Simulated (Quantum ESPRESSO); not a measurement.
# Structure of CsCaF₃

CsCaF₃ (space group Pm3̄m, No. 221), a = 4.454 Å. Cell and atoms were relaxed with PBEsol with D3(BJ) dispersion in Quantum ESPRESSO.

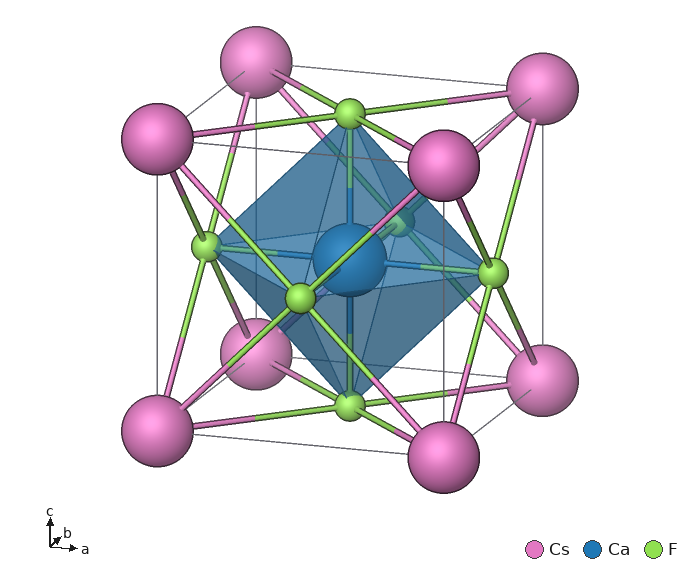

The Ca atoms sit inside the shaded polyhedra. Thin lines mark the conventional cell.

Around each Cs lie twelve F, at the corners of a regular cuboctahedron, 3.15 Å away. Each Ca has six F neighbours, 2.23 Å away, at the corners of a regular octahedron. The CsF₁₂ cuboctahedra share faces and corners with one another. The CaF₆ octahedra share corners with one another. Each F is bound to two Ca and four Cs. The bonds link all atoms into one three-dimensional net.

The conventional cell holds 1 formula unit in 88.4 Å³, which makes a density of 4.32 g/cm³.

Measured cost: 80 s on 4 MPI ranks of Arm Neoverse N1, shared host (Quantum ESPRESSO's pw.x, cell relaxation, PBEsol+D3(BJ), CsCaF3, 5 atoms, k-mesh 4×4×4, cutoff 612.3 eV).

[This study's Quantum ESPRESSO runs used version 7.5.]
